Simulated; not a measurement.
# How the valence spectrum of 1T-PtSe₂ monolayer stretched by 2 % changes with photon energy

1T-PtSe₂ monolayer stretched by 2 %, with a = 3.798 Å in the plane. Calculated with the PBEsol functional (a plane-wave cutoff of 420 eV and 12 × 12 × 1 k-points). Each shell's density of states is weighted with its atomic cross section and its angular factor (linearly polarised light, analyser at 0°) and broadened (Gaussian of 0.35 eV, Lorentzian of 0.1 eV). Atoms further below the surface count less.

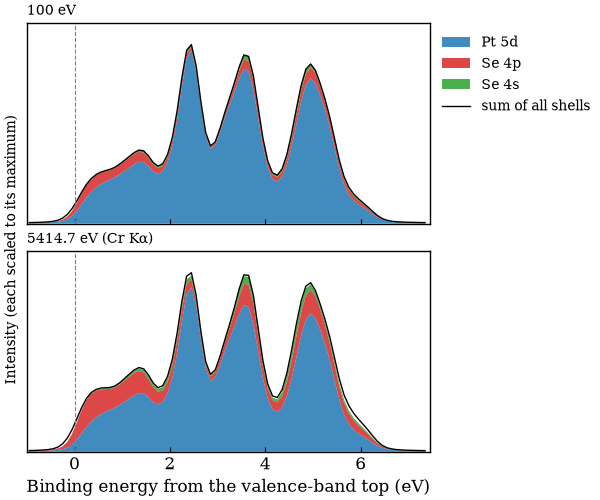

At 100 eV the plotted intensity is mainly Pt 5d (89 %). At 5414.7 eV the plotted intensity is mainly Pt 5d (78 %) with Se 4p (17 %). The share of Se 4p grows the most on going to the higher photon energy. Another strong line lies outside the plot: Se 4s at 12.4 eV.

The levels are Kohn–Sham ones, so measured peaks can lie elsewhere, and satellites and background are missing. The run has no spin–orbit coupling, which matters for Pt.

Run time: 3.4 s on 4 threads of Intel Xeon 6975P-C (Granite Rapids), shared host (SCF, states at listed k-points and DOS, PBEsol, PtSe2, 3 atoms, k-mesh 12×12×1, cutoff 420 eV).
